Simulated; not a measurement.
# W_Ga in GaN (F-43m), charge −1, part 2 of 2

Wanted: the geometry of W_Ga at charge −1 in GaN (F-43m), and the states that it brings. We take a cell of 54 host atoms with 1 Ga taken out and 1 W put in.

Plane-wave PAW DFT, r2SCAN; relaxation and single points of a defect supercell at fixed charge in a uniform background.

So far: Starting point; Relaxing the atoms, r2SCAN.

**2. Relaxing the atoms, r2SCAN (continued)**

Level of this step: plane-wave PAW DFT, r2SCAN; relaxation of all atoms of a defect supercell at fixed charge in a uniform background; PAW set soft_1.

Relaxation path:

```tsv
step	energy less that of the first step (eV)	largest force component (eV/Å)
1	0.0000	1.5027
2	-0.9817	0.8663
3	-1.4111	1.0099
4	-1.5443	0.7563
5	-1.5524	2.5478
6	-1.7047	0.8056
7	-1.6883	1.6505
8	-1.8053	0.1870
9	-1.8211	0.2026
10	-1.8332	0.1697
11	-1.8409	0.0858
12	-1.8418	0.0657
13	-1.8439	0.0182
14	-1.8439	0.0183
```

Relaxation step 7 was tried and not accepted.

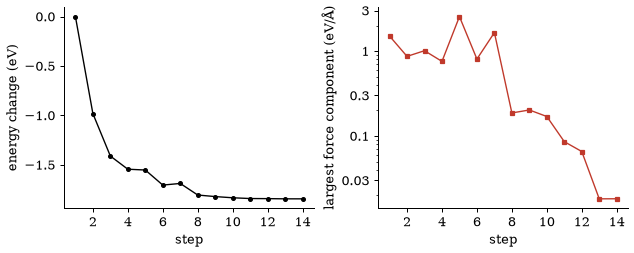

Energy and largest force along the relaxation.

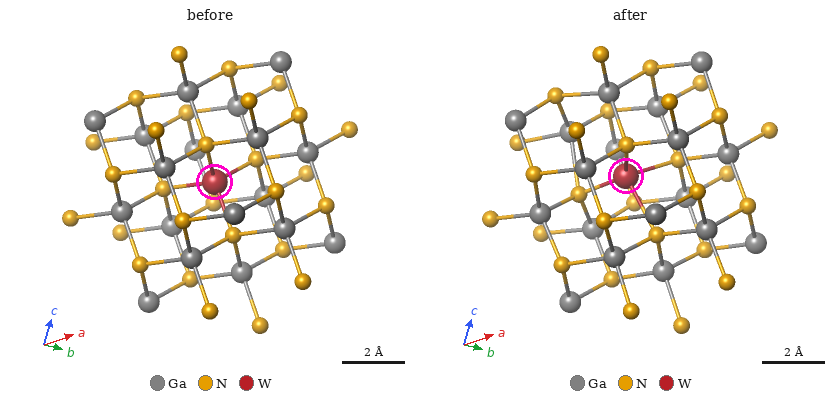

Before and after: the atoms that start within 5 Å of the centre. W35, which moves most, is ringed if it is among them.

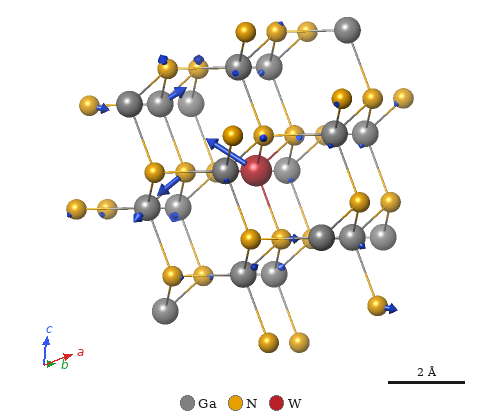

Displacements in the relaxation from the typed sites near the centre, exaggerated, the mean shift taken out; the longest in the cell stands for 0.44 Å.

The atoms that moved most (Å, from the sites as typed, ahead of the random displacement, the mean shift of all atoms taken out):

```tsv
atom	dx	dy	dz	length
W35	0.315	-0.017	-0.309	0.442
N18	0.058	-0.253	-0.057	0.266
Ga13	-0.059	0.179	0.058	0.197
N50	-0.079	0.045	0.078	0.119
Ga5	0.057	-0.088	0.056	0.119
Ga17	-0.057	-0.087	-0.056	0.118
N8	-0.015	0.054	-0.100	0.114
N14	0.098	0.053	0.016	0.113
```

The largest force component ends at 0.0183 eV/Å, within the tolerance of 0.02 eV/Å. The energy fell by 1.84 eV, counted from the randomly displaced start.

Neighbours of W35 at the end:

```tsv
atom	distance (Å)
N18	1.834
N36	2.054
N30	2.058
N34	2.359
Ga13	2.664
Ga31	2.955
Ga25	2.957
Ga5	3.079
Ga17	3.082
```

**3. Single point**

This run also reports how far each state near the gap is spread.

qm1.point/input.yaml

```yaml
crystal:
  checkpoint: "../qm1.relax.run"
  host: checkpoint
total_charge: -1
basis:
  ecutwfc: 500
  xc_grid: 2
hamiltonian:
  xc: r2scan
  pseudopotentials: { kind: paw, paw: { folder: soft_1 } }
kpoints:
  mp_grid: { grid: [2, 2, 2], shift: [0.5, 0.5, 0.5] }
scf:
  occupations: { method: fermi_dirac, width: 0.01 }
  max_iter: 100
output:
  forces: true
  eigenvalues: true
  charged_corrections:
    epsilon: 6.0
    static_epsilon: 10.56
    defect_position: [0.333333, 0.666667, 0.666667]
  eigenstates: { localisation: true }
  populations: true
  band_densities: [{ bands: [v1, v1] }, { bands: [c1, c1] }]
  write_density: true
  write_potential: true
  volumetric_format: npy
  elf: true
checkpoint:
  read: "../qm1.relax.run"
  write: "../qm1.point.run"
  compress: false
  write_wavefunctions: false
  write_every: 100000
```

The run is started by

```bash
$ dft run input.yaml --threads 4 --pin off --max-ram 15073MiB --backend cpu --events-out ev --progress --plain --runs-dir out
```

Numbers of over 12 decimals in the logs are rounded to 6 here.

Log:

```text
[...]
crystal.checkpoint: the structure is that of <dir>, a `relax` run, at its step 14: its result, under r2scan at a charge of -1 e; 54 atoms read, 0 with a starting moment; crystal.structure_sha256 for this input is
[...]
Crystal: 54 atoms, lattice volume = 614.353 Å³
Basis set: ecut = 500 eV, 15593 PW (Γ), exchange–correlation on 144×144×144 points (8 copies of the dense FFT grid, shifted against one another)
Bands: 298, of which v1, the nominal top of the filled ones, is band 244 counted from 1 (243 counted from 0)
Symmetry: 1 space group operations
[...]
k-points: 4 of 8 (time reversal used)
[...]
SCF iter   2: F=-119352.391450 eV  HF=-119352.391450 eV  |F-HF|=3.38e-9  |Δ(HF+E_count)|=   7.10e-9  Δρ=1.13e-6  dr2=9.49e-9  dr2_τ=2.92e-10  ethr=4.30e-12  ⟨swp⟩=6.0  Hψ=6088  notcnv=0
SCF 1 converged in 2 iterations: F = -119352.391450 eV  dr2 = 9.49e-9
[...]
SCF converged after 2 iterations
Free energy (F): -119352.391450 eV
[...]
Internal energy: -119352.391449 eV  (E = F + TS)
E sigma→0 (E₀):  -119352.391450 eV
Entropy (-TS):   -0.000000 eV (-0.000 meV/atom)
Fermi energy:    12.638975 eV
[...]
--- Forces (eV/Å), atoms counted from 1 ---
  atom   1  Ga     0.00646145     0.00139898     0.00067250
  atom   2  N     -0.00288043     0.00256284     0.00122526
  [... 10 atoms left out ...]
  atom  13  Ga    -0.01524110    -0.00471906     0.00904256
  [... 4 atoms left out ...]
  atom  18  N      0.00846935    -0.00392049    -0.01225145
  [... 2 atoms left out ...]
  atom  21  Ga     0.00542962     0.01189148    -0.01531582
  [... 3 atoms left out ...]
  atom  25  Ga    -0.01278650     0.00232726    -0.00428833
  [... 4 atoms left out ...]
  atom  30  N     -0.00364987    -0.00149908    -0.00002217
  atom  31  Ga     0.01063959     0.01303216     0.00364761
  [... 1 atom left out ...]
  atom  33  Ga     0.01737658     0.00522550    -0.00783432
  atom  34  N     -0.01631870    -0.01427532     0.01823084
  atom  35  W      0.01679152     0.01647482    -0.01337822
  atom  36  N     -0.00898484    -0.00474824    -0.00265139
  [... 18 atoms left out ...]
  max |Σ_I F_I| component: 4.67e-3 eV/Å
--- Charged-cell corrections in eV (Makov–Payne, q = -1.000 e, ε = 6.000 of the electrons, 10.560 with the ions) ---
[...]
E_corr1          = +0.407697  (monopole, q²α_M/2εL)
  F Makov-Payne    = n/a  (the rows are of the electrons' constant alone; dft place-levels tells what screens the charge)
[...]
--- Band table (eV) ---
[...]
[... further k-points left out ...]
--- Löwdin populations: 54 sites ---
  site symbol       q [e]
     0     Ga     12.1762
     1      N      5.8174
  [... 10 atoms left out ...]
    12     Ga     12.3639
  [... 4 atoms left out ...]
    17      N      5.6805
  [... 2 atoms left out ...]
    20     Ga     12.1993
  [... 3 atoms left out ...]
    24     Ga     12.2256
  [... 4 atoms left out ...]
    29      N      5.7771
    30     Ga     12.2251
  [... 1 atom left out ...]
    32     Ga     12.1992
    33      N      5.8445
    34      W     13.0621
    35      N      5.7774
  [... 18 atoms left out ...]
  spilling = 0.001894 (of n_electrons = 488.000000)
--- Band densities, each state counted as filled ---
  window                                       electrons  max residual (eV)  cut levels
  bands: [v1, v1]                               2.000000             2.3e-9           0
  bands: [c1, c1]                               2.000000             2.5e-5           0
```

It took 48 s on 4 threads of Arm Neoverse V2, shared host; peak memory 4.5 GiB.

States next to the filling edge at the first k-point, on the run's own zero (eigenstates.tsv). The participation number counts the atoms that a state is spread over, of 54; bands count from 0.

```tsv
spin	band	energy (eV)	occupation	participation	largest share on	share
both	238	9.093	2.00	34.3	N32	0.05
both	239	9.172	2.00	30.9	N20	0.07
both	240	9.539	2.00	34.1	N32	0.04
both	241	9.568	2.00	31.5	N20	0.05
both	242	11.929	2.00	12.0	W35	0.23
both	243	12.348	2.00	2.9	W35	0.58
both	244	12.770	0.00	23.3	W35	0.17
both	245	13.335	0.00	4.9	W35	0.42
both	246	13.594	0.00	7.7	W35	0.33
both	247	14.023	0.00	12.1	W35	0.25
both	248	14.307	0.00	46.0	W35	0.04
```

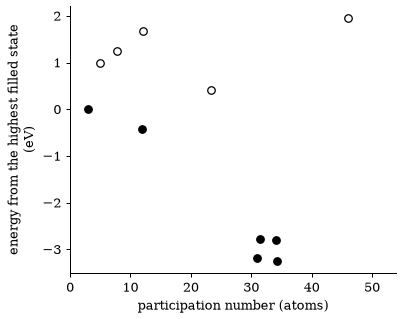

States next to the filling edge at the first k-point: energy against spread. Filled marks are occupied, open marks empty.

Under r2SCAN at the first k-point of a 2×2×2 shifted mesh, the highest filled state is spread over 3 of 54 atoms, and the lowest empty one, 0.42 eV above it, is spread over 23 of 54 atoms.

Valence electrons by atom (Löwdin), nearest atoms first, with the excess over far atoms of the same element, which can also hold differences between inequivalent host sites (the log counts sites from 0):

```tsv
atom	distance from the centre (Å)	electrons	excess
W35	0.44	13.062	-
N34	1.99	5.845	0.027
N36	1.99	5.777	-0.040
N30	2.00	5.777	-0.041
N18	2.16	5.680	-0.137
Ga13	3.10	12.364	0.184
Ga21	3.13	12.199	0.019
Ga33	3.14	12.199	0.019
```

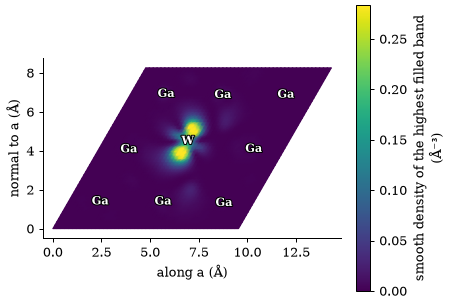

Smooth density of the highest filled band in the ac plane at fractional y = 0.667, through the centre, with atoms of Ga and W within 0.45 Å of it.

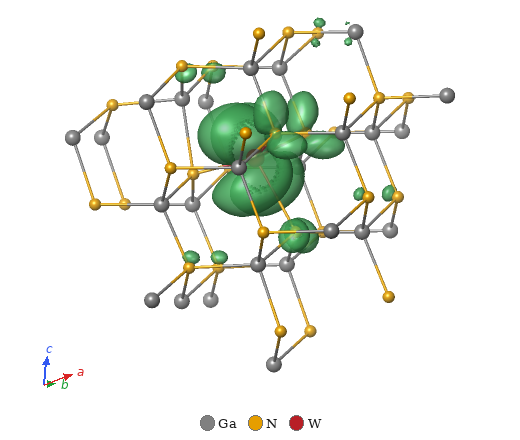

Surface of smooth density of the highest filled band = 0.019 Å⁻³, which holds about 70 % of the integral of its size. Atoms within 5.5 Å of the centre are drawn.

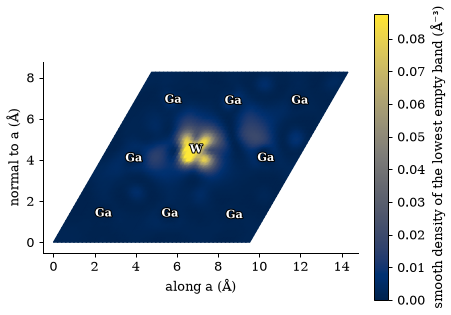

Smooth density of the lowest empty band in the ac plane at fractional y = 0.667, through the centre, with atoms of Ga and W within 0.45 Å of it.

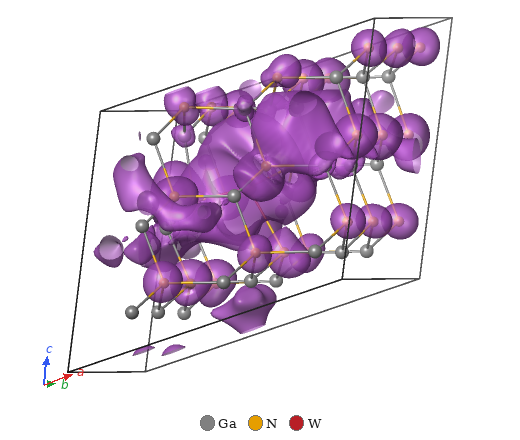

Surface of smooth density of the lowest empty band = 0.0038 Å⁻³, which holds about 70 % of the integral of its size.

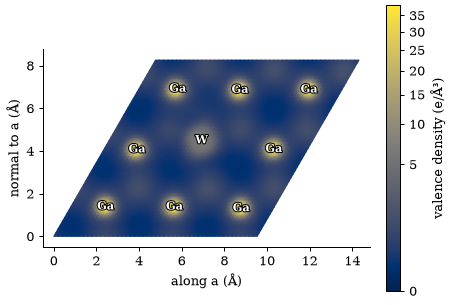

Valence density in the ac plane at fractional y = 0.667, through the centre, with atoms of Ga and W within 0.45 Å of it. It is the smooth field of the valence electrons, not physical close to the nuclei. The colour scale is stretched toward low values.

From the caveats of place-levels on the r2SCAN run of this state at a 2×2×2 shifted mesh, each cut to its opening words:

- charge −1: its alignment with the host at atomic sites is doubtful: the mean over the far sites moves by +0.0691 eV from their farther parts to their nearer, more than [...]

**4. Outcome**

```json
{
 "charge": "−1",
 "total moment": "none, the run has no spin polarisation",
 "energy over the lowest state of this charge, uncorrected": "0.35 eV",
 "energy gained in the first finished relaxation of this state as set up": "1.84 eV, from the randomly displaced start",
 "largest displacement from the ideal sites": "0.44 Å",
 "neighbours of W35": "N 1.83, N 2.05, N 2.06, N 2.36, Ga 2.66, Ga 2.95, Ga 2.96 Å",
 "move of W35 off its site": "0.44 Å",
 "highest filled state at the first k-point": "spread over 3 of 54 atoms",
 "lowest empty state at the first k-point": "0.42 eV above it, spread over 23 of 54 atoms"
}
```

What this shows: At charge −1 the cell relaxes by 1.84 eV from its start (a figure that depends in part on that start) in its first finished relaxation; after the last one (r2SCAN) atoms stand up to 0.44 Å from the ideal sites; at the first k-point the highest filled state is spread over 3 of 54 atoms and the lowest empty one lies 0.42 eV above it. place-levels (r2SCAN) holds charge −1 at 4 μB (lowest), 2 μB (0.08 eV over the lowest) and 0 μB (0.37 eV over the lowest), and puts (0/−1) at 2.73 eV (with band filling) above the valence top, with a gap of 2.17 eV. Another run of this charge, with another spin or start, lies 0.35 eV lower under r2SCAN at a 2×2×2 shifted mesh, so this is not the ground state. The energy fell by 1.844 eV from the randomly displaced start; against the sites as typed, W35 ends farthest off, by 0.44 Å, once the mean shift is taken out. Keep in mind: r2SCAN makes the gap too small and tends to spread out bound carriers; spin–orbit coupling, which can matter with heavy atoms, is left out.

[Logs are printed without paths, hosts, clocks, repeated set-up lines and the standing remarks that a program may print on its own settings, such as how far it seeks lower states.]

[Hosts, paths, dates, database ids (printed as entryN), source tags and the programs' standing remarks are cut or masked in the printed files.]

[A defect's name tells the site on which it was built; relaxed atoms can leave that site.]

[For some hosts the program warned that the k-mesh of the response run may be too coarse for force constants and the static dielectric constant; such warnings are not shown here.]
